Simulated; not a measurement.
# Magnetic orders of CrO₂

CrO₂ in the tetragonal space group P4₂/mnm; a = 4.421 Å and c = 2.917 Å. Several collinear patterns were run to self-consistency, and a Heisenberg model was made from the exchange couplings of one of them. Level: PBE+U, with U = 3.5 eV on Cr d.

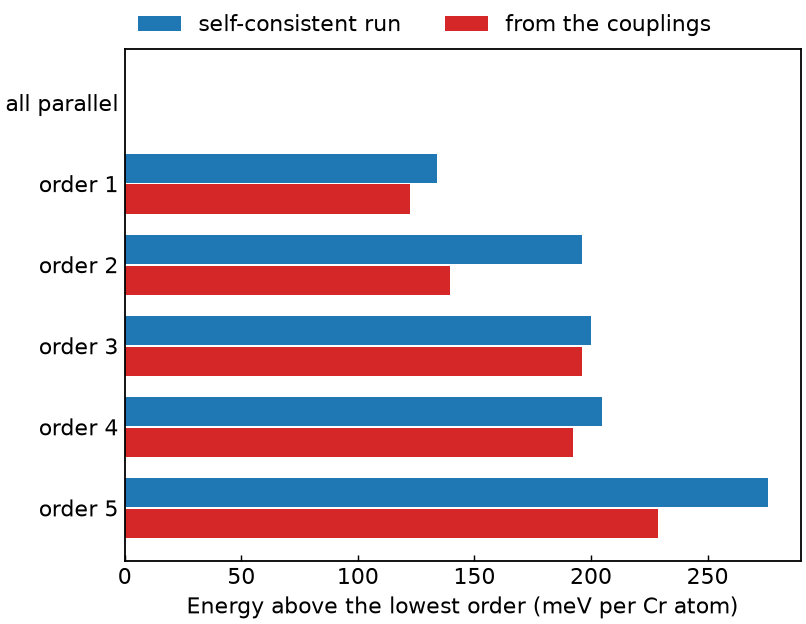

The table tells how many Cr neighbours at a given distance are antiparallel, for the strongest couplings that tell these orders apart (J in meV). Turning one neighbour from parallel to antiparallel adds 2J to the energy per atom. Other couplings, not listed, change the energies by up to 10.5 meV.

| order | of 2 at 2.92 Å (J = 17.6) | of 8 at 3.45 Å (J = 14.4) | of 8 at 5.30 Å (J = 0.84) | self-consistent (meV) | from couplings (meV) |
| --- | --- | --- | --- | --- | --- |
| all parallel | 0 | 0 | 0 | 0.00 | 0.00 |
| order 1 | 0 | 4 | 4 | 133.8 | 122.2 |
| order 2 | 0 | 4 | 8 | 196.2 | 139.3 |
| order 3 | 2 | 4 | 0 | 200.1 | 196.1 |
| order 4 | 2 | 4 | 4 | 204.6 | 192.4 |
| order 5 | 0 | 8 | 0 | 276.1 | 228.6 |

Of the six collinear orders, the one with all moments parallel is lowest. Order 5 costs the most, 276.1 meV. Other patterns weren't tried. The couplings, taken from small rotations in the lowest state, give these energies only roughly: they are off by up to 56.9 meV. The measured Curie temperature is about 393 K (arXiv:cond-mat/0701671).

Values given without a source come from calculations.

Wall times of the underlying runs (PBE+U, spin-polarised, CrO2, cutoff 420 eV), all on 4 threads of Arm Neoverse V2, shared host:

| run | atoms | k-mesh | runs | wall time |
| --- | --- | --- | --- | --- |
| SCF | 6 | 8×8×8 | 2 | 5.7 to 8.6 s each |
| SCF | 12 | 8×4×8 | 2 | 19 to 25 s each |
| SCF | 12 | 4×8×8 | 2 | 11 to 18 s each |
| SCF, exchange couplings and bands, from a saved state | 6 | 8×8×8 | 1 | 7.8 min |

Each time is that of one step. Some steps read the files of earlier runs, which need not all be listed here.
